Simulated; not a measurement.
# Electron bands of RaF₂

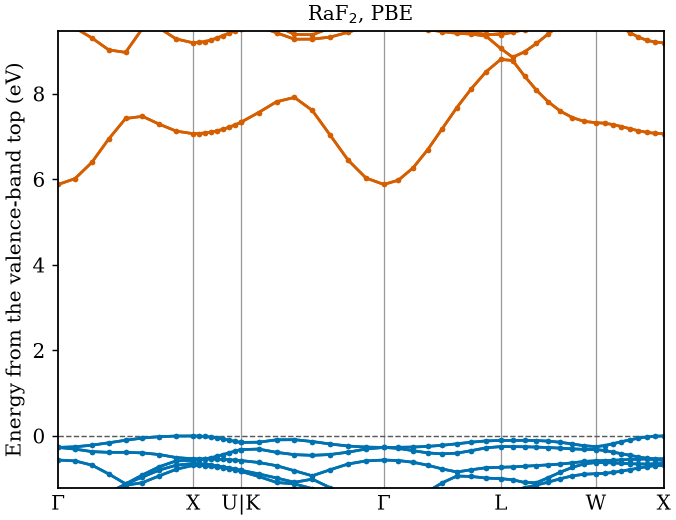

RaF₂, cubic, space group Fm3̄m (No. 225), with a = 6.368 Å. The bands below were taken from a PBE calculation with spin–orbit coupling by the program (a plane-wave cutoff of 1143 eV and 6 × 6 × 6 k-points). Dots are the computed points. Zero is the top of the valence band.

Along this path the valence-band top lies at X and the conduction-band bottom at Γ. That makes an indirect gap of 5.88 eV. Vertical transitions start at 6.15 eV, at Γ. PBE as a rule gives too small a gap, so the measured one is probably larger.

| point | highest filled (eV) | lowest empty (eV) | difference (eV) |
| --- | --- | --- | --- |
| Γ | −0.27 | 5.88 | 6.15 |
| X | 0.00 | 7.07 | 7.07 |
| U | −0.15 | 7.33 | 7.48 |
| K | −0.15 | 7.33 | 7.48 |
| L | −0.10 | 8.80 | 8.91 |
| W | −0.25 | 7.33 | 7.57 |

The run (SCF, dense-mesh levels and bands, from a saved state, PBE, spin-orbit, RaF2, 3 atoms, k-mesh 6×6×6, cutoff 1142.9 eV, dense mesh 14×14×14) took 93 s on 4 threads of Intel Xeon Platinum 8375C at 2.90GHz (Ice Lake), shared host. The earlier runs whose files it reads are not counted.
